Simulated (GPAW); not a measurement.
# X-ray absorption near the Ti K edge of NaTiS₂ beside the emission into the same level

NaTiS₂ in the trigonal space group P3̄m1, with a = 3.557 Å and c = 6.721 Å. Nearest to the absorbing atom are six S at 2.50 Å. GPAW gave the spectrum, with LDA and dipole transitions into the empty bands. The core level stays filled, so the final states are those of the ground state. The lines are broadened by a Gaussian of 0.94 eV full width that widens to 3.5 eV at 25 eV.

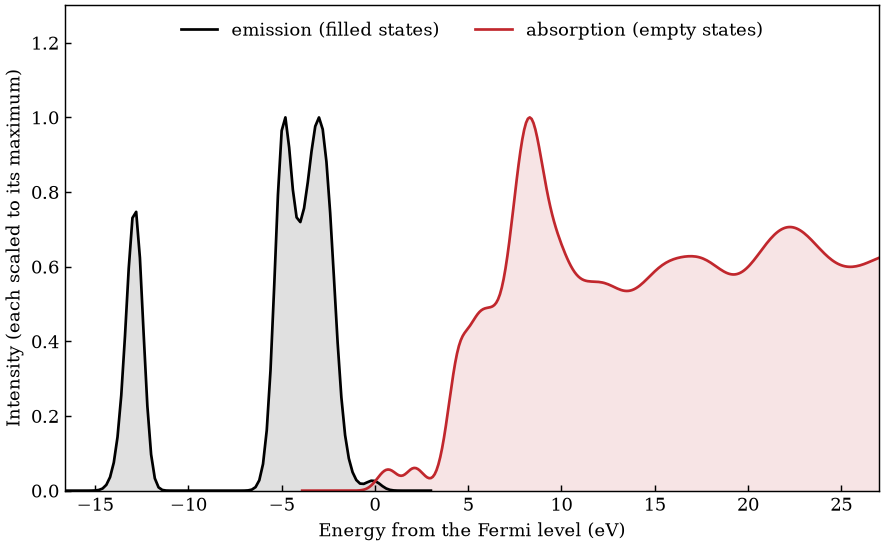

The emission is strongest 4.8 eV below the Fermi level, the absorption 8.3 eV above it. There is no gap on the mesh used, so the filled and empty parts meet. Both parts show the p character at the Ti atom: emission that of the filled bands, absorption that of the empty ones. Such bands belong to the neighbours as well. Quadrupole transitions into the 3d states, which add to the pre-edge, are left out. The missing core hole would change the absorption, in the first few eV most of all. Whether NaTiS₂ takes this structure at room conditions isn't tested here.

Unless a measurement is named, the values are calculated.

Run times and hardware (GPAW, LDA, NaTiS2, 4 atoms, cutoff 500 eV), all on 4 MPI ranks of Arm Neoverse V2, shared host:

| run | k-mesh | spectrum's k-mesh | empty bands | wall time |
| --- | --- | --- | --- | --- |
| SCF | 8×8×4 | – | – | 22 s |
| core-level spectrum | 11×11×5 | 8×8×4 | 52 | 98 s |
